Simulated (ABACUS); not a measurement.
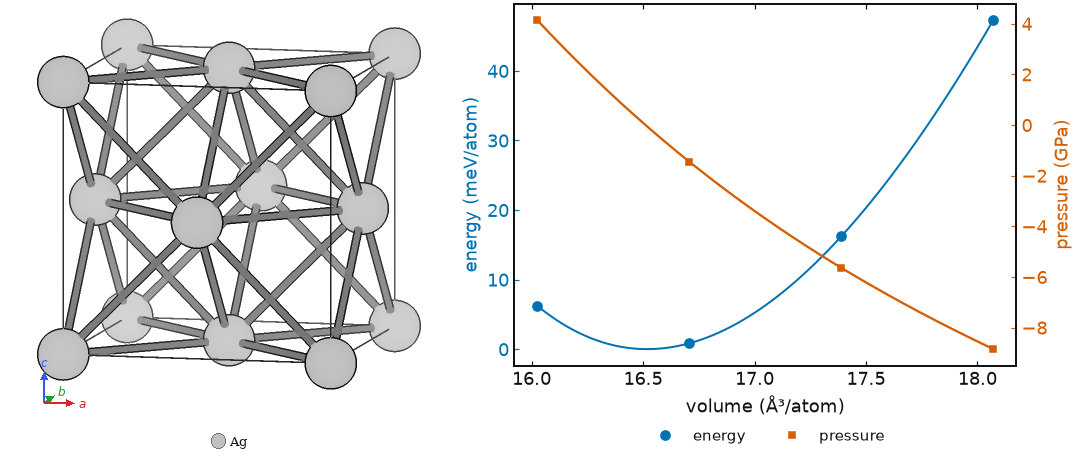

Energy and pressure against volume for Ag, space group Fm-3m (No. 225). The conventional cell is drawn beside the plot.

A third-order Birch–Murnaghan fit gives V0 = 16.52 Å³/atom, B0 = 127 GPa and B′ = 5.7. The energy is 6.22 meV/atom at volume 16.03 Å³/atom and 47.29 meV/atom at 18.07 Å³/atom; the lowest computed point is at volume 16.71 Å³/atom (0.84 meV/atom). The pressure falls from 4.14 GPa at volume 16.03 Å³/atom to −8.85 GPa at 18.07 Å³/atom, and changes sign near 16.53 Å³/atom.

Computed with ABACUS 3.10.1: DFT in plane waves or numerical atomic orbitals with pseudopotentials, no spin polarisation; energies at scaled volumes of the given cell, shape and fractions fixed, counted from the fit's minimum, third-order Birch-Murnaghan fit. Level: revTPSS.

```json
{"setting": "k mesh", "value": "7×7×7"}
{"setting": "occupations", "value": "Fermi–Dirac"}
{"setting": "smearing width", "value": "0.05 eV"}
{"setting": "potentials", "value": "SG15 ONCV 1.2 PBE"}
{"setting": "wave cutoff", "value": "1293 eV"}
{"setting": "density cutoff", "value": "5170 eV"}
{"setting": "program settings", "value": "basis pw"}
```

Cell as given: a = 2.889 Å, b = 2.889 Å, c = 2.889 Å, α = 60.00°, β = 60.00°, γ = 60.00°; 1 atom.

Caveats: coarse k mesh.

Timing: 4 of the runs behind this (revTPSS equation of state) needed 13 to 16 s of wall time each, on 4 MPI ranks of Intel Xeon Platinum 8488C (Sapphire Rapids). The hosts were shared with other jobs, which can slow a run.
